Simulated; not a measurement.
# The crystal structure of YbSe

YbSe (space group Fm3̄m, No. 225), a = 5.626 Å. Cell and atoms were relaxed with LDA.

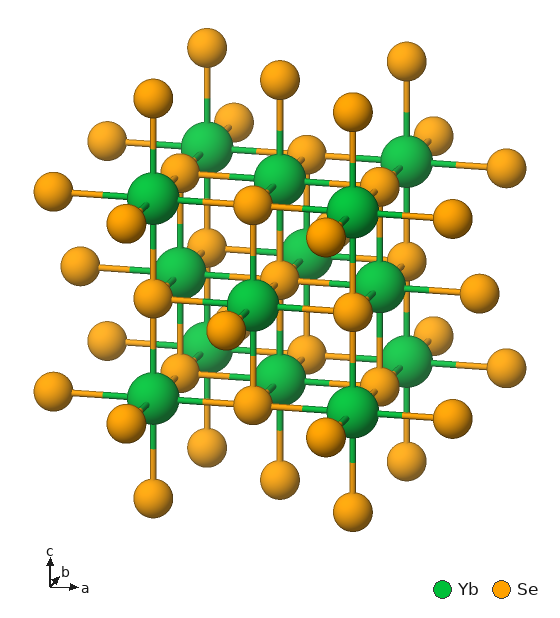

Atoms beyond the cell are drawn where they complete the neighbours of those inside.

## Exercises

1. By how many Se atoms is Yb surrounded, and in which shape?
2. And seen from Se: to which atoms is it bound?
3. Which formula do these two numbers give?

## Answers

1. Six Se, at the corners of a regular octahedron, 2.81 Å away.
2. To six Yb.
3. Each Yb has 6 bonds to Se and each Se has 6 to Yb, so there is 6/6 = 1 Se for each Yb: YbSe.

Measured cost: 2.9 min on 4 threads of Intel Xeon at 2.50GHz (Skylake/Cascade Lake), shared host (cell relaxation, LDA, spin-orbit, YbSe, 2 atoms, k-mesh 10×10×10, cutoff 420 eV).
